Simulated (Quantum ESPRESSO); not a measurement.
# PtSe₂: zone-centre modes as displacements

Sudovikovite (PtSe₂, space group P3̄m1, No. 164); a = 3.742 Å and c = 4.753 Å. The arrows show how the atoms move in three of the vibrations at the zone centre; half a period later all arrows turn round. Modes computed with LDA in Quantum ESPRESSO by linear response (a plane-wave cutoff of 1170 eV and 12 × 12 × 8 k-points), at the computed lattice constants.

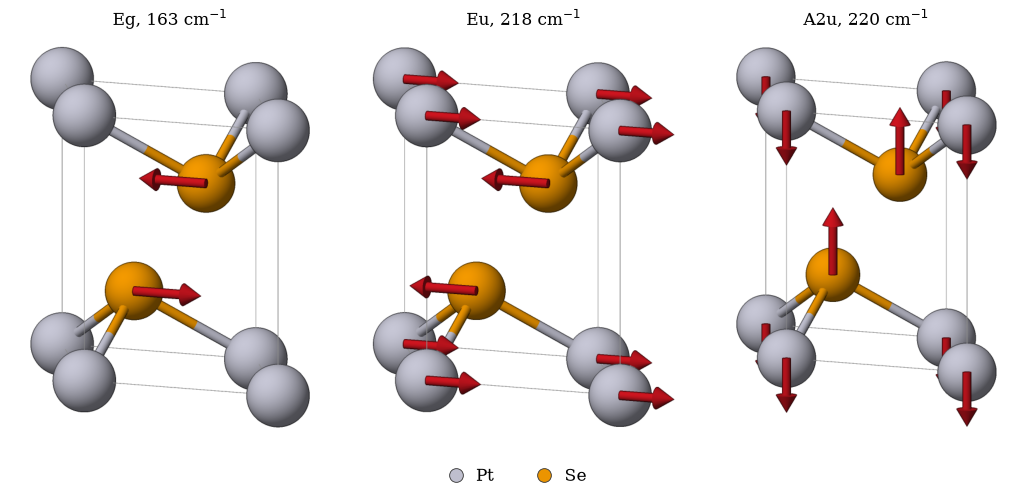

- The Eg mode at 163 cm⁻¹ is twofold, so the motion can also point elsewhere; in it the Pt atom stays at rest and the Se atoms move.
- The Eu mode at 218 cm⁻¹ is twofold, so the motion can also point elsewhere; in it Se has 55 % of the kinetic energy.
- The A2u mode at 220 cm⁻¹: Se has 55 % of the kinetic energy.

Wall times in the study that this comes from, which may hold more runs than are used here (LDA, PtSe2, 3 atoms, k-mesh 12×12×8, cutoff 86 Ry), all on 8 MPI ranks of Arm Neoverse V2, shared host:

| program | run | wall time |
| --- | --- | --- |
| Quantum ESPRESSO's pw.x | SCF | 54 s |
| Quantum ESPRESSO's ph.x | phonons by linear response | 28 min |

Each time is that of one step. Some steps read the files of earlier runs, which need not all be listed here.

[This study's Quantum ESPRESSO runs used a patched development version (8.0dev).]
